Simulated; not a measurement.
Single-point calculation of HfO₂

- system: HfO₂ (Pnma, 12 atoms in the cell)
- method: DFT r2SCAN, scalar-relativistic, plane waves, PAW, no spin polarisation

The structure derives from a Materials Project entry. Figures and captions count atoms from 1; the log counts them from 0 in places.

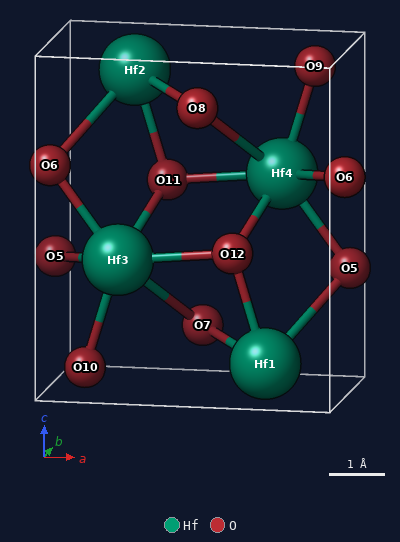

Fig. 1: The structure as given in the input (ball-and-stick view of the cell of the calculation, seen slightly off an axis; atoms are numbered from 1 in the order of the input). An atom can appear more than once, as a periodic image.

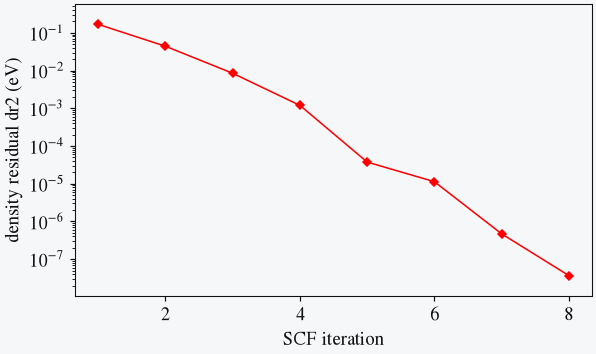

Fig. 2: Convergence of the self-consistent field: density residual dr2 against the SCF iteration. The residual falls at every step.

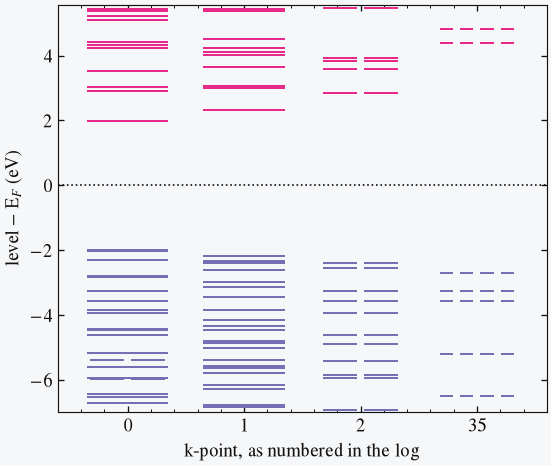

Fig. 3: Kohn–Sham levels near the Fermi level (dotted) at the few k-points that the log prints; levels within 0.02 eV of each other stand side by side. Among these points the highest filled and lowest empty levels are 3.98 eV apart, which is the gap on the mesh.

The input and output of the run follow.

Input file:
```yaml
crystal:
  lattice:
    - [5.556395, 0.0, 0.0]
    - [0.0, 3.333597, 0.0]
    - [0.0, 0.0, 6.504995]
  atoms:
    - { symbol: Hf, position: [0.751318, 0.25, 0.107871] }
    - { symbol: Hf, position: [0.248682, 0.75, 0.892129] }
    - { symbol: Hf, position: [0.251318, 0.25, 0.392129] }
    - { symbol: Hf, position: [0.748682, 0.75, 0.607871] }
    - { symbol: O, position: [0.979206, 0.75, 0.341453] }
    - { symbol: O, position: [0.020794, 0.25, 0.658547] }
    - { symbol: O, position: [0.479206, 0.75, 0.158547] }
    - { symbol: O, position: [0.520794, 0.25, 0.841453] }
    - { symbol: O, position: [0.860501, 0.75, 0.9234] }
    - { symbol: O, position: [0.139499, 0.25, 0.0766] }
    - { symbol: O, position: [0.360501, 0.75, 0.5766] }
    - { symbol: O, position: [0.639499, 0.25, 0.4234] }
basis:
  ecutwfc: 500
kpoints:
  mp_grid: { grid: [4, 6, 4] }
hamiltonian:
  xc: r2scan
scf:
  occupations: { method: gaussian, width: 0.1 }
output:
  forces: true
  stress: true
  eigenvalues: true
```

Run as:
```bash
dft run input.yaml --threads 2 --pin off --max-ram 5120MiB --backend cpu --events-out ev --progress --plain --runs-dir out
```

Output:
```
Engine: dft, aarch64-unknown-linux-gnu
Pseudopotentials: kind: paw
Pseudopotential: Hf, paw, valence charge 26, recommended cutoff 500 eV (meta_gga), Hf.paw
Pseudopotential: O, paw, valence charge 6, recommended cutoff 500 eV (meta_gga), O.paw
Functional definition: r2SCAN
  parameter k0 = 0.174
  parameter k1 = 0.065
  parameter a1 = 4.9479
  exchange = r2scan_x(k0 = k0, k1 = k1, a1 = a1)
  correlation = r2scan_c
Crystal: 12 atoms, lattice volume = 120.491 Å³
Basis set: ecut = 500 eV, 3043 PW (Γ), exchange–correlation on 180×100×192 points (64 copies of the dense FFT grid, shifted against one another)
Bands: 92, of which v1, the nominal top of the filled ones, is band 76 counted from 1 (75 counted from 0)
Symmetry: 8 space group operations
Space group: Pnma (ITA 62), of the structure as read, at distance tolerance 4.9e-5 Å
k-points: 36 of 96
Non-local potential: Hf, projectors of the file, l = 0: 3, l = 1: 2, l = 2: 2, l = 3: 3
Non-local potential: O, projectors of the file, l = 0: 2, l = 1: 2, l = 2: 1
PAW form: soft (Blöchl's): semilocal exchange-correlation on the pseudo side does not see the compensation charge
PAW frozen core: Hf, regenerated for the run's functional (the file was generated under x = pbe(κ = 0.804, μ = 0.2195149727645171), c = pbe(β = 0.06672455060314922))
PAW frozen core: O, regenerated for the run's functional (the file was generated under x = pbe(κ = 0.804, μ = 0.2195149727645171), c = pbe(β = 0.06672455060314922))
PAW one-centre angular grid: Hf, 974 points (default); XC on 160 Gauss nodes
PAW one-centre angular grid: O, 302 points (default); XC on 160 Gauss nodes
Initial density: superposition of atomic densities (neutral atoms: chi_scale 0, normalization atom), corrected by the library's trained network
Initial wavefunctions: pseudopotential atomic-orbital guess
Functional: x = r2scan, c = r2scan; τ floored in thin density (d = 2e-4 eV/Å³)
SCF iter   1: F=—  HF=-67504.065948 eV  |F-HF|=—  |Δ(HF+E_count)|=         —  Δρ=1.26e-2  dr2=1.67e-1  dr2_τ=8.66e-1  ethr=1.77e-3  ⟨swp⟩=5.0  Hψ=10445  notcnv=0  defer=10
preconditioner: auto → Resta (q_TF=auto, 2.836 Å⁻¹)  ε∞=5.4  [insulator: Δε(μ)=4.067 eV  Ē_g=19.382 eV  σ=0.100 eV  W_gap=1.00  n_scr=42 (ndim 8)  ℏωp=40.6 eV  f_vac=0.000  D(μ)=0.00/eV (n_scr^D=0)  ε∞_Penn≈5.4]
SCF iter   2: F=—  HF=-67504.333559 eV  |F-HF|=—  |Δ(HF+E_count)|=   2.68e-1  Δρ=6.60e-3  dr2=4.39e-2  dr2_τ=6.06e-3  ethr=1.10e-4  ⟨swp⟩=2.0  Hψ=6789  notcnv=0  defer=339
SCF iter   3: F=—  HF=-67504.330686 eV  |F-HF|=—  |Δ(HF+E_count)|=   2.87e-3  Δρ=3.98e-3  dr2=8.44e-3  dr2_τ=2.08e-3  ethr=2.89e-5  ⟨swp⟩=2.0  Hψ=4841  notcnv=0  defer=195
automatic band count: iteration 3 solves 88 bands in place of 92: the levels show a gap, and the empty bands left out lie too high to hold charge; the band table lists the bands solved (type scf.n_extra_bands for more)
SCF iter   4: F=—  HF=-67504.330856 eV  |F-HF|=—  |Δ(HF+E_count)|=   1.70e-4  Δρ=1.19e-3  dr2=1.19e-3  dr2_τ=1.93e-4  ethr=5.55e-6  ⟨swp⟩=2.1  Hψ=4361  notcnv=0  defer=195
SCF iter   5: F=—  HF=-67504.330880 eV  |F-HF|=—  |Δ(HF+E_count)|=   2.41e-5  Δρ=2.18e-4  dr2=3.74e-5  dr2_τ=6.05e-6  ethr=7.82e-7  ⟨swp⟩=2.1  Hψ=5248  notcnv=0  defer=195
SCF iter   6: F=—  HF=-67504.330895 eV  |F-HF|=—  |Δ(HF+E_count)|=   1.47e-5  Δρ=1.17e-4  dr2=1.13e-5  dr2_τ=2.06e-6  ethr=2.46e-8  ⟨swp⟩=2.0  Hψ=5316  notcnv=0  defer=195
SCF iter   7: F=—  HF=-67504.330894 eV  |F-HF|=—  |Δ(HF+E_count)|=   9.71e-7  Δρ=2.19e-5  dr2=4.69e-7  dr2_τ=9.68e-8  ethr=7.45e-9  ⟨swp⟩=2.0  Hψ=5123  notcnv=0  defer=195
SCF iter   8: F=-67504.330894 eV  HF=-67504.330894 eV  |F-HF|=1.08e-9  |Δ(HF+E_count)|=   1.23e-7  Δρ=5.74e-6  dr2=3.67e-8  dr2_τ=2.88e-9  ethr=6.58e-11  ⟨swp⟩=9.3  Hψ=13401  notcnv=0
SCF 1 converged in 8 iterations: F = -67504.330894 eV  dr2 = 3.67e-8
  greatest PAW one-centre occupation: 0.999 electrons in one spin orbital (limit 2), on the Hf atom at site 3 (counted from 0), in its partial waves of l = 3
SCF converged after 8 iterations
Free energy (F): -67504.330894 eV
Harris-Foulkes:  -67504.330894 eV  (|F-HF|=1.08e-9)
Internal energy: -67504.330894 eV  (E = F + TS)
E sigma→0 (E₀):  -67504.330894 eV
Fermi energy:    19.048786 eV
--- Per-component energies (eV) ---
  E_band       = 349.745090
  E_kinetic    = 3099.601597
  E_local      = -21261.819370  (includes V_loc(G=0)·N_el)
  E_nonlocal   = -4610.945581
  E_hartree    = 9815.554952
  E_xc         = -1724.929194
  E_vxc        = -2021.580314  (∫ρ·V_xc dr)
  E_paw        = -29084.039649  (= ΣΔE_a)
  E_vpaw       = 5403.454901  (= ΣTr[D̂ρ^β])
  E_aug_tail   = 0.008209  (compensation charges beyond the density's cutoff)
  E_vtau       = 109.902603  (kinetic-family band-sum trace: ∫τ·v_τ [+ j·A + Jᵃ·Aᵃ] dr)
  E_ewald      = -23738.792418
  E_core_change = 1.030560  (= ΣΔE_core)
  E_smearing   = -0.000000  (= −TS)
  E_closure    = -0.000000  (closes the sum)
  Σ components = -67504.330894   (vs F -67504.330894, Δ=0.00e0)
--- Forces (eV/Å), atoms counted from 1 ---
  atom   1  Hf    -0.00636484     0.00000000    -0.03874576
  atom   2  Hf     0.00636484     0.00000000     0.03874576
  atom   3  Hf    -0.00636484     0.00000000     0.03874576
  atom   4  Hf     0.00636484     0.00000000    -0.03874576
  atom   5  O     -0.01159031    -0.00000000     0.02046574
  atom   6  O      0.01159031     0.00000000    -0.02046574
  atom   7  O     -0.01159031    -0.00000000    -0.02046574
  atom   8  O      0.01159031    -0.00000000     0.02046574
  atom   9  O      0.00987067     0.00000000     0.00909179
  atom  10  O     -0.00987067     0.00000000    -0.00909179
  atom  11  O      0.00987067     0.00000000    -0.00909179
  atom  12  O     -0.00987067     0.00000000     0.00909179
  max |Σ_I F_I| component: 6.94e-18 eV/Å
--- Stress (GPa, compression-positive) ---
       -3.353612       0.000000       0.000000
        0.000000      -3.267735       0.000000
        0.000000       0.000000      -3.584792
  P = ⅓ Tr σ = -3.4020 GPa (-34.020 kbar)
--- Band table (eV; the first three rows and the last of 36) ---
  k-point 0: bands = ["-45.2762", "-45.2574", "-45.2567", "-45.2527", "-13.6842", "-13.5336", "-13.4733", "-13.3662", "-13.2802", "-13.2206", "-13.2065", "-13.1353", "-13.1258", "-13.1148", "-13.1056", "-13.0854", "-2.7198", "-1.1000", "-1.0883", "-0.5722", "-0.2460", "-0.2269", "-0.1719", "0.0177", "6.3272", "6.3412", "6.3496", "6.3533", "6.3565", "6.3568", "6.3579", "6.3620", "6.3642", "6.3651", "6.3662", "6.3742", "6.3743", "6.3747", "6.3797", "6.3831", "6.3855", "6.3883", "6.3946", "6.3967", "6.4030", "6.4076", "6.4081", "6.4112", "6.4166", "6.4227", "6.4357", "6.4379", "11.8486", "11.9084", "12.3375", "12.5290", "12.6217", "13.0753", "13.0784", "13.1192", "13.4334", "13.6453", "13.6648", "13.8896", "14.4452", "14.5877", "14.6180", "15.0958", "15.2149", "15.4820", "15.7885", "16.2238", "16.2537", "16.7308", "17.0108", "17.0613", "21.0363", "21.9655", "22.0659", "22.5858", "23.2890", "23.3883", "23.4805", "24.1496", "24.2645", "24.4119", "24.4780", "24.6786"]
  k-point 1: bands = ["-45.2743", "-45.2627", "-45.2536", "-45.2526", "-13.6499", "-13.4884", "-13.4490", "-13.4289", "-13.2727", "-13.2089", "-13.1976", "-13.1818", "-13.1487", "-13.1120", "-13.1040", "-13.0990", "-2.5289", "-1.4311", "-1.0087", "-0.6134", "-0.1880", "-0.1698", "-0.1642", "-0.0019", "6.3284", "6.3430", "6.3487", "6.3539", "6.3583", "6.3599", "6.3628", "6.3650", "6.3665", "6.3669", "6.3698", "6.3734", "6.3739", "6.3747", "6.3792", "6.3797", "6.3882", "6.3887", "6.3898", "6.3940", "6.4029", "6.4036", "6.4067", "6.4078", "6.4125", "6.4168", "6.4418", "6.4475", "11.6853", "11.7959", "12.2207", "12.2859", "12.7558", "12.8961", "13.2616", "13.4052", "13.4855", "13.6468", "14.0370", "14.1820", "14.2536", "14.5703", "14.7172", "14.9019", "15.1906", "15.6085", "15.9140", "16.0710", "16.4493", "16.6387", "16.7244", "16.8813", "21.3546", "22.0468", "22.1153", "22.6920", "23.0602", "23.1693", "23.2732", "23.5644", "24.4345", "24.4833", "24.6076", "24.9278"]
  k-point 2: bands = ["-45.2691", "-45.2691", "-45.2525", "-45.2525", "-13.5616", "-13.5616", "-13.3805", "-13.3805", "-13.3113", "-13.3113", "-13.1748", "-13.1748", "-13.1407", "-13.1407", "-13.1064", "-13.1064", "-2.0317", "-2.0317", "-0.8003", "-0.8003", "-0.1577", "-0.1577", "-0.0626", "-0.0626", "6.3341", "6.3341", "6.3555", "6.3555", "6.3635", "6.3635", "6.3646", "6.3646", "6.3692", "6.3692", "6.3705", "6.3705", "6.3727", "6.3727", "6.3832", "6.3832", "6.3857", "6.3857", "6.3945", "6.3945", "6.4023", "6.4023", "6.4038", "6.4038", "6.4075", "6.4075", "6.4504", "6.4504", "11.6171", "11.6171", "12.1125", "12.1125", "13.1057", "13.1057", "13.1829", "13.1829", "13.6411", "13.6411", "14.1380", "14.1380", "14.4351", "14.4351", "15.1189", "15.1189", "15.4651", "15.4651", "15.7726", "15.7726", "16.4970", "16.4970", "16.6659", "16.6659", "21.8992", "21.8992", "22.6302", "22.6302", "22.8837", "22.8837", "22.9793", "22.9793", "24.5051", "24.5051", "24.6679", "24.6679"]
  k-point 35: bands = ["-45.2489", "-45.2489", "-45.2489", "-45.2489", "-13.6384", "-13.6384", "-13.6384", "-13.6384", "-13.2748", "-13.2748", "-13.2748", "-13.2748", "-13.1808", "-13.1808", "-13.1808", "-13.1808", "-0.9942", "-0.9942", "-0.9942", "-0.9942", "-0.3256", "-0.3256", "-0.3256", "-0.3256", "6.3469", "6.3469", "6.3469", "6.3469", "6.3687", "6.3687", "6.3687", "6.3687", "6.3737", "6.3737", "6.3737", "6.3737", "6.3828", "6.3828", "6.3828", "6.3828", "6.3924", "6.3924", "6.3924", "6.3924", "6.4079", "6.4079", "6.4079", "6.4079", "6.4170", "6.4170", "6.4170", "6.4170", "11.6085", "11.6085", "11.6085", "11.6085", "12.5435", "12.5435", "12.5435", "12.5435", "13.8367", "13.8367", "13.8367", "13.8367", "15.4717", "15.4717", "15.4717", "15.4717", "15.7987", "15.7987", "15.7987", "15.7987", "16.3416", "16.3416", "16.3416", "16.3416", "23.4381", "23.4381", "23.4381", "23.4381", "23.8639", "23.8639", "23.8639", "23.8639", "25.0411", "25.0411", "25.0411", "25.0411"]
```

Summary:

- outcome: converged
- space group (tolerance 0.01 Å): Pnma (62)
- electrons treated: 152
- free energy: −67504.3309 eV
- Fermi energy: 19.049 eV
- gap on the k-point mesh: 3.98 eV
- pressure: −3.40 GPa
- largest force (length of the vector): 0.039 eV/Å
- hardware: 2 threads of Arm Neoverse V2, 24 GiB of memory available, shared host
- wall time: 25 s (CPU time 49 s)
- peak memory: 0.85 GiB

Notes:

Spin–orbit coupling is left out, which matters for Hf.
